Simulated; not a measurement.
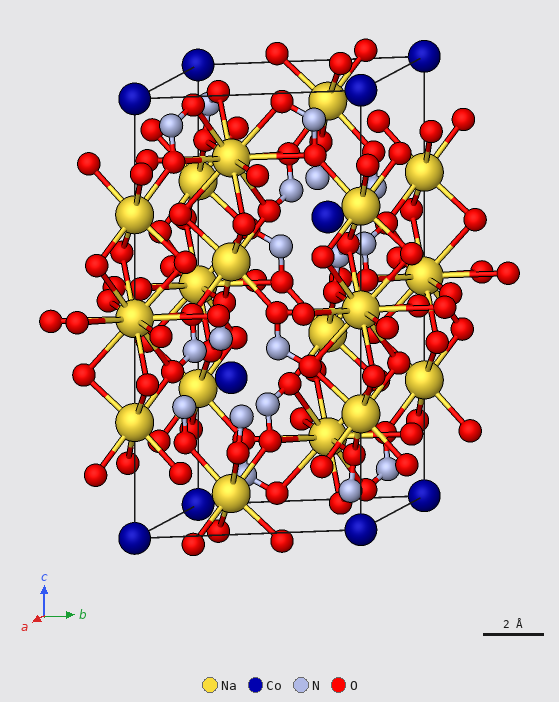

Fig. 1: The input geometry (ball-and-stick view of the cell 3 times as large as that of the calculation, set on its symmetry axes, seen slightly off an axis; bonded neighbours outside the cell are drawn too).

## Field-gradient calculation, with input and output: Na₃CoN₆O₁₂ (part 1 of 2)

Na₃CoN₆O₁₂ (R-3, 22 atoms in the cell), computed with DFT, PBE, plane waves, PAW, spin-polarised.

The structure derives from an entry of the Crystallography Open Database. Figures and captions count atoms from 1; the log counts them from 0 in places.

Input file
```yaml
crystal:
  lattice:
    - [3.903, 2.2533981006, 4.9556666667]
    - [-3.903, 2.2533981006, 4.9556666667]
    - [0.0, -4.5067962013, 4.9556666667]
  atoms:
    - { symbol: Na, position: [0.26365, 0.26365, 0.26365] }
    - { symbol: Na, position: [0.73635, 0.73635, 0.73635] }
    - { symbol: Na, position: [0.5, 0.5, 0.5] }
    - { symbol: Co, position: [0.0, 0.0, 0.0], spin: 4.0 }
    - { symbol: "N", position: [0.18652, 0.82852, 0.20132] }
    - { symbol: "N", position: [0.20132, 0.18652, 0.82852] }
    - { symbol: "N", position: [0.82852, 0.20132, 0.18652] }
    - { symbol: "N", position: [0.81348, 0.17148, 0.79868] }
    - { symbol: "N", position: [0.79868, 0.81348, 0.17148] }
    - { symbol: "N", position: [0.17148, 0.79868, 0.81348] }
    - { symbol: O, position: [0.25255, 0.91075, 0.29915] }
    - { symbol: O, position: [0.29915, 0.25255, 0.91075] }
    - { symbol: O, position: [0.91075, 0.29915, 0.25255] }
    - { symbol: O, position: [0.74745, 0.08925, 0.70085] }
    - { symbol: O, position: [0.70085, 0.74745, 0.08925] }
    - { symbol: O, position: [0.08925, 0.70085, 0.74745] }
    - { symbol: O, position: [0.23684, 0.62794, 0.23554] }
    - { symbol: O, position: [0.23554, 0.23684, 0.62794] }
    - { symbol: O, position: [0.62794, 0.23554, 0.23684] }
    - { symbol: O, position: [0.76316, 0.37206, 0.76446] }
    - { symbol: O, position: [0.76446, 0.76316, 0.37206] }
    - { symbol: O, position: [0.37206, 0.76446, 0.76316] }
magnetization:
  spin_polarized: true
kpoints:
  mp_grid: { grid: [4, 4, 4] }
scf:
  occupations: { method: fermi_dirac, width: 0.02 }
  n_extra_bands: 8
hamiltonian:
  xc: pbe
  pseudopotentials: { kind: paw }
output:
  forces: true
  stress: true
  populations: true
  efg:
    quadrupole_moments_barn: { Na: 0.104, Co: 0.42, "N": 0.02044, O: -0.02558 }
    contact_densities: true
```

Run on 4 threads of Arm Neoverse V2, 128 GiB of memory available, shared host.

Command:
```bash
dft run input.yaml --threads 4 --pin off --max-ram 8192MiB --backend cpu --events-out ev --progress --plain --runs-dir out
```

Output
```
Warning: the band count 81 (scf.n_extra_bands) hosts the net moment |M| = 4.0000 μB (N_el = 146) but caps the reachable moment at 2·n_bands − N_el = 16.0000 μB, below the 97 bands that the automatic rule leaves for it — a moment growing past the seed, or the majority channel's smearing tail, pins there with fewer empty majority states than that count leaves; raise or omit scf.n_extra_bands unless the cap is intended
Warning: where an SCF of this run starts from atoms to list the orders of its open shells, Co (site 3, from 0) starts with 3.00 μB on its 3d shell, in the place of the 4.00 μB that the deck gives it: its open shells can hold no more by Hund's first rule. To start from spheres of the given moment, type scf.initial_density.shell_occupations: []
scf.n_extra_bands = 8 over 73 filled bands (N_el = 146.0): the run solves 81 bands
Engine: dft, aarch64-unknown-linux-gnu
Pseudopotentials: kind: paw
Pseudopotential: Na, paw, valence charge 9, recommended cutoff 420 eV (normal), Na.paw
Pseudopotential: Co, paw, valence charge 17, recommended cutoff 420 eV (normal), Co.paw
Pseudopotential: N, paw, valence charge 5, recommended cutoff 420 eV (normal), N.paw
Pseudopotential: O, paw, valence charge 6, recommended cutoff 420 eV (normal), O.paw
Functional definition: PBE
  parameter kappa = 0.804
  parameter beta = 0.06672455060314922
  exchange = pbe_x(kappa = kappa, mu = beta*pi^2/3)
  correlation = pbe_c(beta = beta)
Crystal: 22 atoms, lattice volume = 261.511 Å³
Basis set: ecut = 420 eV, 5087 PW (Γ), exchange–correlation on 90×90×90 points (8 copies of the dense FFT grid, shifted against one another)
Bands: 81, of which v1, the nominal top of the filled ones, is band 73 counted from 1 (72 counted from 0)
Symmetry: 6 space group operations
Space group: R-3 (ITA 148), of the structure as read, at distance tolerance 6.4e-5 Å
Magnetic group: BNS 148.17 (UNI 1247), of the structure as read, at distance tolerance 6.4e-5 Å
k-points: 14 of 64
Non-local potential: Na, projectors of the file, l = 0: 3, l = 1: 2, l = 2: 1
Non-local potential: Co, projectors of the file, l = 0: 3, l = 1: 2, l = 2: 3, l = 3: 1
Non-local potential: N, projectors of the file, l = 0: 2, l = 1: 2, l = 2: 1
Non-local potential: O, projectors of the file, l = 0: 2, l = 1: 2, l = 2: 1
PAW form: soft (Blöchl's): semilocal exchange-correlation on the pseudo side does not see the compensation charge
PAW one-centre angular grid: Na, 110 points (default); XC on 64 Gauss nodes
PAW one-centre angular grid: Co, 590 points (default); XC on 64 Gauss nodes
PAW one-centre angular grid: N, 110 points (default); XC on 64 Gauss nodes
PAW one-centre angular grid: O, 110 points (default); XC on 64 Gauss nodes
Initial density: superposition of atomic densities (chi_scale 0.1, normalization cell, long waves kept (reshape's long-wave potential 0.04 eV rms))
Starting moments: Σ|m| = 4 μB on 1 of 22 sites
Initial wavefunctions: pseudopotential atomic-orbital guess
Functional: x = pbe(κ = 0.804, μ = 0.2195149727645171), c = pbe(β = 0.06672455060314922)
SCF iter   1: F=—  HF=-18694.669299 eV  |F-HF|=—  |Δ(HF+E_count)|=         —  Δρ=1.69e-1 (↑4.95e-2 ↓1.69e-1)  dr2=8.84e1  dr2_m=1.49e1  M=0.000 μB ∫|m|=0.393 μB  β_m=0.30  ethr=3.10e-3  ⟨swp⟩=6.8  Hψ=9907  notcnv=0
Mixer restart at iter 1: flushing history
preconditioner: auto → Resta (q_TF=auto, 2.476 Å⁻¹)  ε∞=5.6  [insulator: Δε(μ)=1.357 eV  Ē_g=11.386 eV  σ=0.020 eV  W_gap=1.00  n_scr=56 (ndim 8)  ℏωp=24.5 eV  f_vac=0.070  D(μ)=0.00/eV (n_scr^D=0)  ε∞_Penn≈5.6]
spin=Collinear: Resta preconditioning applied to the charge; magnetization (m = ρ↑ − ρ↓) channel mixes plain (no charge-response kernel on spin).
SCF iter   2: F=—  HF=-18690.758720 eV  |F-HF|=—  |Δ(HF+E_count)|=    3.91e0  Δρ=7.31e-2 (↑7.31e-2 ↓6.21e-2)  dr2=1.16e1  dr2_m=7.30e0  M=0.000 μB ∫|m|=0.402 μB  β_m=0.36  ethr=3.10e-3  ⟨swp⟩=4.0  Hψ=5872  notcnv=0  defer=55
SCF iter   3: F=—  HF=-18686.773625 eV  |F-HF|=—  |Δ(HF+E_count)|=    3.99e0  Δρ=4.73e-2 (↑3.42e-2 ↓4.73e-2)  dr2=6.52e0  dr2_m=2.79e0  M=0.000 μB ∫|m|=0.289 μB  β_m=0.52  ethr=3.10e-3  ⟨swp⟩=2.0  Hψ=5018  notcnv=0  defer=53
SCF iter   4: F=—  HF=-18684.707595 eV  |F-HF|=—  |Δ(HF+E_count)|=    2.07e0  Δρ=1.55e-2 (↑1.55e-2 ↓9.41e-3)  dr2=1.21e0  dr2_m=2.87e-2  M=0.000 μB ∫|m|=0.081 μB  β_m=0.60  ethr=3.10e-3  ⟨swp⟩=3.3  Hψ=4747  notcnv=0  defer=68
SCF iter   5: F=—  HF=-18684.739304 eV  |F-HF|=—  |Δ(HF+E_count)|=   3.17e-2  Δρ=8.86e-3 (↑8.86e-3 ↓8.05e-3)  dr2=6.18e-1  dr2_m=9.04e-4  M=0.000 μB ∫|m|=0.027 μB  β_m=0.71  ethr=8.31e-4  ⟨swp⟩=2.1  Hψ=2965  notcnv=0  defer=71
SCF iter   6: F=—  HF=-18684.712380 eV  |F-HF|=—  |Δ(HF+E_count)|=   2.69e-2  Δρ=2.13e-3 (↑2.13e-3 ↓1.73e-3)  dr2=3.86e-2  dr2_m=3.84e-4  M=0.000 μB ∫|m|=0.004 μB  β_m=0.73  ethr=4.23e-4  ⟨swp⟩=2.6  Hψ=4512  notcnv=0  defer=71
SCF iter   7: F=—  HF=-18684.715463 eV  |F-HF|=—  |Δ(HF+E_count)|=   3.08e-3  Δρ=2.11e-3 (↑2.11e-3 ↓1.91e-3)  dr2=3.29e-2  dr2_m=2.59e-5  M=0.000 μB ∫|m|=0.002 μB  β_m=0.87  ethr=2.64e-5  ⟨swp⟩=2.3  Hψ=4039  notcnv=0  defer=64
SCF iter   8: F=—  HF=-18684.718190 eV  |F-HF|=—  |Δ(HF+E_count)|=   2.73e-3  Δρ=1.16e-3 (↑1.15e-3 ↓1.16e-3)  dr2=1.31e-2  dr2_m=3.89e-6  M=0.000 μB ∫|m|=0.001 μB  β_m=0.68  ethr=2.25e-5  ⟨swp⟩=2.1  Hψ=4478  notcnv=0  defer=64
SCF iter   9: F=—  HF=-18684.716327 eV  |F-HF|=—  |Δ(HF+E_count)|=   1.86e-3  Δρ=3.53e-4 (↑2.83e-4 ↓3.53e-4)  dr2=6.94e-4  dr2_m=1.05e-5  M=0.000 μB ∫|m|=0.001 μB  β_m=0.72  ethr=8.94e-6  ⟨swp⟩=2.0  Hψ=3476  notcnv=0  defer=64
SCF iter  10: F=—  HF=-18684.716539 eV  |F-HF|=—  |Δ(HF+E_count)|=   2.12e-4  Δρ=8.42e-5 (↑5.50e-5 ↓8.42e-5)  dr2=3.82e-5  dr2_m=1.39e-6  M=0.000 μB ∫|m|=0.001 μB  β_m=0.86  ethr=4.75e-7  ⟨swp⟩=2.0  Hψ=4368  notcnv=0  defer=64
SCF iter  11: F=—  HF=-18684.716265 eV  |F-HF|=—  |Δ(HF+E_count)|=   2.75e-4  Δρ=1.90e-5 (↑1.49e-5 ↓1.90e-5)  dr2=3.68e-6  dr2_m=3.37e-8  M=0.000 μB ∫|m|=0.000 μB  β_m=0.90  ethr=2.61e-8  ⟨swp⟩=2.0  Hψ=4312  notcnv=0  defer=64
SCF iter  12: F=—  HF=-18684.716267 eV  |F-HF|=—  |Δ(HF+E_count)|=   1.85e-6  Δρ=2.28e-5 (↑2.16e-5 ↓2.28e-5)  dr2=4.40e-6  dr2_m=1.04e-9  M=0.000 μB ∫|m|=0.000 μB  β_m=0.90  ethr=2.52e-9  ⟨swp⟩=2.0  Hψ=4308  notcnv=0  defer=64
SCF iter  13: F=—  HF=-18684.716266 eV  |F-HF|=—  |Δ(HF+E_count)|=   2.57e-7  Δρ=8.08e-6 (↑8.08e-6 ↓6.14e-6)  dr2=4.17e-7  dr2_m=2.69e-9  M=0.000 μB ∫|m|=0.000 μB  β_m=0.87  ethr=2.52e-9  ⟨swp⟩=2.0  Hψ=4304  notcnv=0  defer=64
SCF iter  14: F=—  HF=-18684.716266 eV  |F-HF|=—  |Δ(HF+E_count)|=   3.91e-8  Δρ=1.49e-6 (↑1.49e-6 ↓1.46e-6)  dr2=2.43e-8  dr2_m=1.08e-9  M=0.000 μB ∫|m|=0.000 μB  β_m=0.93  ethr=2.85e-10  ⟨swp⟩=2.0  Hψ=4293  notcnv=0  defer=64
SCF iter  15: F=-18684.716266 eV  HF=-18684.716266 eV  |F-HF|=3.55e-8  |Δ(HF+E_count)|=   2.14e-9  Δρ=2.26e-6 (↑2.26e-6 ↓2.01e-6)  dr2=3.85e-8  dr2_m=4.70e-11  M=0.000 μB ∫|m|=0.000 μB  ethr=1.66e-11  ⟨swp⟩=8.1  Hψ=9152  notcnv=0
SCF 1 converged in 15 iterations: F = -18684.716266 eV  dr2 = 3.85e-8
  greatest PAW one-centre occupation: 1.000 electrons in one spin orbital (limit 2), on the Co atom at site 3 (counted from 0), in its partial waves of l = 0
```

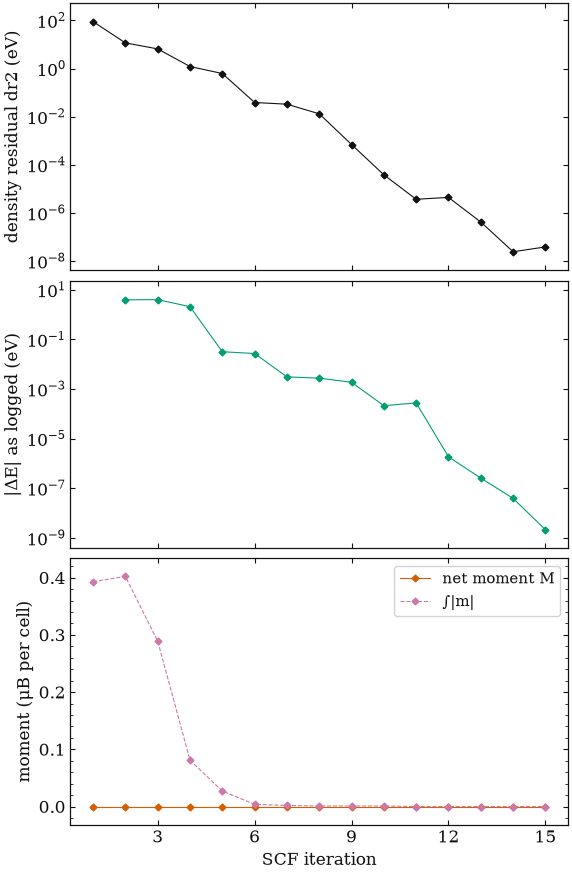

Fig. 2: Convergence of the self-consistent field: density residual dr2, size of the energy change and magnetic moment against the SCF iteration. The residual falls almost steadily, with no more than small rises. The net moment stays at 0.0 μB per cell, and ∫|m| falls to zero.

```
WARN: the starting moments were not kept: the SCF closed with an absolute magnetisation of 8.0e-6 μB, where they sum to 4 μB in size (1 site). That is at most 0.1 of that sum. Measured as dr2_m measures the in/out step, that magnetisation stands 3.9e-11 eV from none, at or under the dr2_threshold of 1.0e-7 eV: it is no larger than a step whose dr2_m would equal this threshold. The system may hold no moment; this SCF shows only that its start led to no more than that. To try another start: raise the starting moments (crystal.atoms[].spin, magnetization.per_species, magnetization.initial_magnetization, or on a non-collinear deck that types none of these the spinor_matrix: blocks that start its atoms; where the total moment is fixed, keep their sum and leave initial_magnetization as it is; typed ones take the place of any that the run laid by itself, positive ones on a crystal's lanthanoids without a Hubbard term where scf.initial_density.shell_occupations: [] is typed) or, if the notice of its spin-set hold's release reads "site moments contracting" or "site moments show no strong build", lengthen the hold (scf.mixing.spin_hold: { on: { confirm: 4 } }). Each may lead to a state that holds a moment. A second SCF, from the converged charge density, with the starting moments and any scf.initial_density.shell_occupations laid on it anew, would have followed, and was not run: the deck does not ask for one (magnetization.retry_lost_moments is false, the default). To let it run, set magnetization.retry_lost_moments: true and run the deck again, where that key's refused combinations let it; where memory then withholds it, that run's warning says so.
SCF converged after 15 iterations
Magnetization: 0.0000 μB (73.0000 up, 73.0000 down)
Absolute magnetization: 0.0000 μB (∫|ρ↑−ρ↓|, with the PAW one-centre terms)
Spin contamination: 0.0000 ħ² per cell (⟨S²⟩ above its minimum at these occupations)
Per-site moments (μB) at R_I (Å): [(3.0491295017435384e-9, 0.9577377394833374), (3.0491295747657065e-9, 0.9577377394833374), (-2.9481788435574605e-11, 1.0945052051166833), (3.4446204733744848e-6, 0.8109441719991882), (-1.1415377593208925e-7, 0.5056590994262993), (-1.1415377591551496e-7, 0.5056590994262993), (-1.1415377590452472e-7, 0.5056590994262993), (-1.1415377594582177e-7, 0.5056590994262993), (-1.1415377589961389e-7, 0.5056590994262995), (-1.1415377585297428e-7, 0.5056590994262988), (-1.724996253546065e-7, 0.5056590994262993), (-1.7249962537349468e-7, 0.5056590994262993), (-1.7249962534259e-7, 0.5056590994262993), (-1.7249962538164944e-7, 0.5056590994262993), (-1.7249962536737204e-7, 0.5056590994262995), (-1.7249962539522486e-7, 0.5056590994262988), (-1.0517247288105571e-7, 0.510653354297873), (-1.0517247288520645e-7, 0.5106533542978732), (-1.0517247287575625e-7, 0.5106533542978732), (-1.0517247292234299e-7, 0.5106533542978735), (-1.0517247283091988e-7, 0.5106533542978732), (-1.0517247288035913e-7, 0.5106533542978735)]
Free energy (F): -18684.716266 eV
Harris-Foulkes:  -18684.716266 eV  (|F-HF|=3.55e-8)
Internal energy: -18684.716266 eV  (E = F + TS)
E sigma→0 (E₀):  -18684.716266 eV
Fermi energy:    4.155305 eV
--- Per-component energies (eV) ---
  E_band       = -1743.150890
  E_kinetic    = 3693.755086
  E_local      = -16150.566049  (includes V_loc(G=0)·N_el)
  E_nonlocal   = 1653.407896
  E_hartree    = 6061.798888
  E_xc         = -1504.880809
  E_vxc        = -1920.224312  (∫ρ·V_xc dr)
  E_paw        = -4960.248631  (= ΣΔE_a)
  E_vpaw       = -1143.167462  (= ΣTr[D̂ρ^β])
  E_aug_tail   = 0.030291  (compensation charges beyond the density's cutoff)
  E_ewald      = -7478.012937
  E_smearing   = -0.000000  (= −TS)
  E_closure    = 0.000000  (closes the sum)
  Σ components = -18684.716266   (vs F -18684.716266, Δ=0.00e0)
--- Forces (eV/Å), atoms counted from 1 ---
  atom   1  Na    -0.00000000    -0.00000000     0.01485192
  atom   2  Na     0.00000000     0.00000000    -0.01485192
  atom   3  Na     0.00000000     0.00000000    -0.00000000
  atom   4  Co     0.00000000     0.00000000     0.00000000
  atom   5  N     -0.13396879     0.02776511    -0.16547560
  atom   6  N      0.04293911    -0.12990293    -0.16547560
  atom   7  N      0.09102968     0.10213782    -0.16547560
  atom   8  N      0.13396879    -0.02776511     0.16547560
  atom   9  N     -0.04293911     0.12990293     0.16547560
  atom  10  N     -0.09102968    -0.10213782     0.16547560
  atom  11  O     -0.21406157     0.07674448     0.69634351
  atom  12  O      0.04056812    -0.22375499     0.69634351
  atom  13  O      0.17349345     0.14701052     0.69634351
  atom  14  O      0.21406157    -0.07674448    -0.69634351
  atom  15  O     -0.04056812     0.22375499    -0.69634351
  atom  16  O     -0.17349345    -0.14701052    -0.69634351
  atom  17  O      0.42463218    -0.16118089    -0.46970039
  atom  18  O     -0.07272934     0.44833270    -0.46970039
  atom  19  O     -0.35190283    -0.28715181    -0.46970039
  atom  20  O     -0.42463218     0.16118089     0.46970039
  atom  21  O      0.07272934    -0.44833270     0.46970039
  atom  22  O      0.35190283     0.28715181     0.46970039
  max |Σ_I F_I| component: 1.11e-16 eV/Å
--- Stress (GPa, compression-positive) ---
        2.765756      -0.000000       0.000000
        0.000000       2.765756      -0.000000
        0.000000      -0.000000       5.937955
  P = ⅓ Tr σ = 3.8232 GPa (38.232 kbar)
```

The run behind this (22 atoms in its input) took 25 s (wall time) on 4 threads of Arm Neoverse V2. The machine was shared, so the time is rough. The program was a development build.
